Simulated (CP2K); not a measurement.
# PBE/cc-pVTZ run of CH4S (methanethiol)

What is the vertical singlet–triplet gap of CH4S (methanethiol) at PBE/cc-pVTZ? 

The calculation is run with CP2K 2026.2.

2 further runs of the same task are left out: 1 that didn't finish, 1 set aside as unsound or not needed.

**Measured values to compare with.**

NIST CCCBDB quotes, for the gas: dipole moment 1.52 D.

The results are compared with them further down.

## Step 1: The molecule

CH4S: 6 atoms, total charge 0, spin state singlet. SMILES: `CS`. The shape is that of a PBE0-D4/def2-TZVP optimisation.

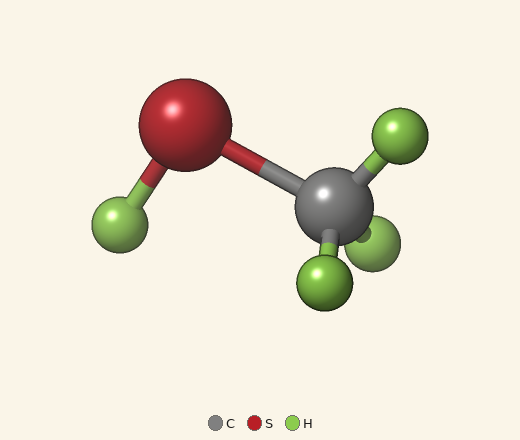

Viewed from a chosen angle; carbon grey, sulfur red, hydrogen green.

## Step 2: A single-point energy at PBE/cc-pVTZ

job.inp reads:

```
&force_eval
   method Quickstep
   &dft
      basis_set_file_name ./cc_pvtz.basis
      potential_file_name POTENTIAL
      charge 0
      multiplicity 1
      &qs
         method GAPW
         eps_default 1.0E-10
      &end qs
      &mgrid
         cutoff 280
         rel_cutoff 50
         ngrids 4
      &end mgrid
      &poisson
         periodic NONE
         poisson_solver MULTIPOLE
      &end poisson
      &scf
         scf_guess ATOMIC
         eps_scf 1.0E-07
         max_scf 150
         added_mos 3
         &diagonalization
            algorithm STANDARD
         &end diagonalization
         &mixing
            method DIRECT_P_MIXING
            alpha 0.4
         &end mixing
      &end scf
      &xc
         &xc_functional
            &gga_x_pbe
            &end gga_x_pbe
            &gga_c_pbe
            &end gga_c_pbe
         &end xc_functional
      &end xc
      &print
         &moments
            periodic F
            reference COM
            max_moment 1
         &end moments
         &mo ON
            energies T
            occupation_numbers T
            ndigits 6
            &each
               qs_scf 0
            &end each
            add_last NUMERIC
         &end mo
         &lowdin ON
         &end lowdin
         &hirshfeld OFF
         &end hirshfeld
      &end print
   &end dft
   &subsys
      &cell
         abc [angstrom] 8.7 9.7 9.4
         periodic NONE
      &end cell
      &coord
         C     -0.144730    -0.282510    -0.375110
         S      0.565000     0.041950     1.253720
         H     -1.183620     0.040360    -0.430010
         H     -0.109440    -1.363350    -0.511920
         H      0.439040     0.186520    -1.166170
         H      0.433740     1.377050     1.229490
      &end coord
      &topology
         &center_coordinates
         &end center_coordinates
      &end topology
      &kind C
         basis_set cc-pVTZ
         potential ALL
         lebedev_grid 194
         radial_grid 100
      &end kind
      &kind S
         basis_set cc-pVTZ
         potential ALL
         lebedev_grid 194
         radial_grid 100
      &end kind
      &kind H
         basis_set cc-pVTZ
         potential ALL
         lebedev_grid 194
         radial_grid 100
      &end kind
   &end subsys
&end force_eval

&global
   project job
   run_type ENERGY
   print_level MEDIUM
&end global
```

The run is started by

```bash
OMP_NUM_THREADS=1 cp2k.psmp job.inp > job.out
```

What it wrote:

```text
CP2K| version string:                                       CP2K version 2026.2
[...]
 GLOBAL| Method name                                                        CP2K
[...]
 GLOBAL| Run type                                                         ENERGY
[...]
 DFT| Spin restricted Kohn-Sham (RKS) calculation                            RKS
 DFT| Multiplicity                                                             1
[...]
 DFT| Charge                                                                   0
[...]
 FUNCTIONAL| GGA_X_PBE:
[...]
 FUNCTIONAL| GGA_C_PBE:
[...]
 QS| Method:                                                                GAPW
[...]
 QS| Density cutoff [a.u.]:                                                140.0
[...]
 QS| Relative density cutoff [a.u.]:                                        25.0
[...]
                             - Atoms:                                          6
[...]
                             - Spherical basis functions:                    120
[...]
 Number of electrons:                                                         26
[...]
     1 P_Mix/Diag. 0.40E+00    0.8     1.28694775      -438.6376414849 -4.39E+02
[...]
    15 DIIS/Diag.  0.33E-07    0.9     0.00000003      -438.4980304252 -3.41E-13
  *** SCF run converged in    15 steps ***
[...]
  Overlap energy of the core charge distribution:               0.00000299284255
  Self energy of the core charge distribution:               -206.69813458336881
  Core Hamiltonian energy:                                   -233.53699158754833
  Hartree energy:                                              53.79954931384337
  Exchange-correlation energy:                                 -6.80540984621094
[...]
                     Mulliken Population Analysis
 #  Atom  Element  Kind  Atomic population                           Net charge
       1     C        1          6.285590                             -0.285590
       2     S        2         16.158469                             -0.158469
       3     H        3          0.880382                              0.119618
       4     H        3          0.884763                              0.115237
       5     H        3          0.881673                              0.118327
       6     H        3          0.909123                              0.090877
 # Total charge                             26.000000                 -0.000000
[...]
  Dipole moment [Debye]
    X= -0.6643394E+00 Y=  0.4665389E+00 Z= -0.1350633E+01  Total=      1.5758223
 ENERGY| Total FORCE_EVAL ( QS ) energy [hartree]           -438.498030425198294
[...]
```

Wall time 14 s (1 thread of Arm Neoverse V1, shared host); peak memory 0.47 GiB.

## Step 3: The triplet at the same level

molecule.inp reads:

```
&FORCE_EVAL
  METHOD QUICKSTEP
  &DFT
    BASIS_SET_FILE_NAME ./cc_pvtz.basis
    POTENTIAL_FILE_NAME POTENTIAL
    MULTIPLICITY 3
    UKS T
    &QS
      METHOD GAPW
      EPS_DEFAULT 1.0E-10
    &END QS
    &MGRID
      CUTOFF 280
      REL_CUTOFF 50
      NGRIDS 4
    &END MGRID
    &POISSON
      PERIODIC NONE
      POISSON_SOLVER MULTIPOLE
    &END POISSON
    &SCF
      SCF_GUESS ATOMIC
      EPS_SCF 1.0E-06
      MAX_SCF 40
      &OT
        MINIMIZER CG
        PRECONDITIONER FULL_SINGLE_INVERSE
        LINESEARCH 3PNT
      &END OT
      &OUTER_SCF
        EPS_SCF 1.0E-06
        MAX_SCF 10
      &END OUTER_SCF
    &END SCF
    &XC
      &XC_FUNCTIONAL
        &GGA_X_PBE
        &END GGA_X_PBE
        &GGA_C_PBE
        &END GGA_C_PBE
      &END XC_FUNCTIONAL
    &END XC
    &PRINT
      &MOMENTS
        PERIODIC F
        REFERENCE COM
        MAX_MOMENT 1
      &END MOMENTS
      &MO_CUBES
        NLUMO 3
        NHOMO -1
        WRITE_CUBE F
      &END MO_CUBES
      &LOWDIN ON
      &END LOWDIN
      &HIRSHFELD OFF
      &END HIRSHFELD
    &END PRINT
  &END DFT
  &SUBSYS
    &CELL
      ABC 8.7 9.7 9.4
      PERIODIC NONE
    &END CELL
    &COORD
      C     -0.144730    -0.282510    -0.375110
      S      0.565000     0.041950     1.253720
      H     -1.183620     0.040360    -0.430010
      H     -0.109440    -1.363350    -0.511920
      H      0.439040     0.186520    -1.166170
      H      0.433740     1.377050     1.229490
    &END COORD
    &TOPOLOGY
      &CENTER_COORDINATES
      &END CENTER_COORDINATES
    &END TOPOLOGY
    &KIND C
      BASIS_SET cc-pVTZ
      POTENTIAL ALL
      LEBEDEV_GRID 194
      RADIAL_GRID 100
    &END KIND
    &KIND S
      BASIS_SET cc-pVTZ
      POTENTIAL ALL
      LEBEDEV_GRID 194
      RADIAL_GRID 100
    &END KIND
    &KIND H
      BASIS_SET cc-pVTZ
      POTENTIAL ALL
      LEBEDEV_GRID 194
      RADIAL_GRID 100
    &END KIND
  &END SUBSYS
&END FORCE_EVAL
&GLOBAL
  PROJECT_NAME molecule
  RUN_TYPE ENERGY
  PRINT_LEVEL MEDIUM
&END GLOBAL
```

The run is started by

```bash
OMP_NUM_THREADS=1 cp2k.psmp -i molecule.inp -o molecule.out
```

What it wrote:

```text
CP2K| version string:                                       CP2K version 2026.2
[...]
 GLOBAL| Method name                                                        CP2K
[...]
 GLOBAL| Run type                                                         ENERGY
[...]
 DFT| Spin unrestricted (spin-polarized) Kohn-Sham calculation               UKS
 DFT| Multiplicity                                                             3
[...]
 DFT| Charge                                                                   0
[...]
 FUNCTIONAL| GGA_X_PBE:
[...]
 FUNCTIONAL| GGA_C_PBE:
[...]
 QS| Method:                                                                GAPW
[...]
 QS| Density cutoff [a.u.]:                                                140.0
[...]
 QS| Relative density cutoff [a.u.]:                                        25.0
[...]
                             - Atoms:                                          6
[...]
                             - Spherical basis functions:                    120
[...]
 Number of electrons:                                                         14
[...]
     1 OT CG       0.64E-01    1.6     0.49074460      -417.8121161564 -4.18E+02
[...]
    38 OT CG       0.69E-03    1.7     0.00000098      -438.3142903053 -3.30E-12
  *** SCF run converged in    38 steps ***
[...]
  Overlap energy of the core charge distribution:               0.00000299284255
  Self energy of the core charge distribution:               -206.69813458336881
  Core Hamiltonian energy:                                   -233.43459491409143
  Hartree energy:                                              53.88922379093685
  Exchange-correlation energy:                                 -6.77526142806025
[...]
                     Mulliken Population Analysis
 #  Atom  Element  Kind  Atomic population (alpha,beta) Net charge  Spin moment
       1     C        1         3.001097     3.092128    -0.093225    -0.091030
       2     S        2         8.669454     7.253444     0.077102     1.416009
       3     H        3         0.537813     0.412373     0.049814     0.125440
       4     H        3         0.500061     0.435006     0.064933     0.065055
       5     H        3         0.536984     0.412198     0.050818     0.124786
       6     H        3         0.754590     0.394852    -0.149442     0.359739
 # Total charge and spin       14.000000    12.000000    -0.000000     2.000000
[...]
  Dipole moment [Debye]
    X= -0.2274904E+00 Y= -0.3913684E+00 Z= -0.5756959E+00  Total=      0.7323570
[...]
 HOMO - LUMO gap [eV] :    2.412037
 ENERGY| Total FORCE_EVAL ( QS ) energy [hartree]           -438.314290305348948
[...]
```

It took 22 min on 1 thread of Arm Neoverse V1, shared host; peak memory 0.57 GiB.

## Step 4: Results

At PBE/cc-pVTZ:

| quantity | value |
| --- | --- |
| singlet: total energy | -438.49803 Eh |
| singlet: dipole moment | 1.58 D |
| singlet: HOMO energy | -5.50 eV |
| singlet: LUMO energy | -0.35 eV |
| singlet: HOMO–LUMO gap | 5.16 eV |
| triplet: total energy | -438.31429 Eh |
| triplet: dipole moment | 0.73 D |
| triplet: HOMO energy (highest over α and β) | -1.26 eV |
| triplet: ⟨S²⟩ | 2.004 |
| vertical energy of the triplet above the singlet | 5.000 eV |

What this shows: At this shape the triplet lies 5.00 eV (482 kJ/mol) above the singlet. At PBE/cc-pVTZ: The measured dipole moment is 1.52 D (NIST CCCBDB); the computed value is 0.06 D (4 %) too high.
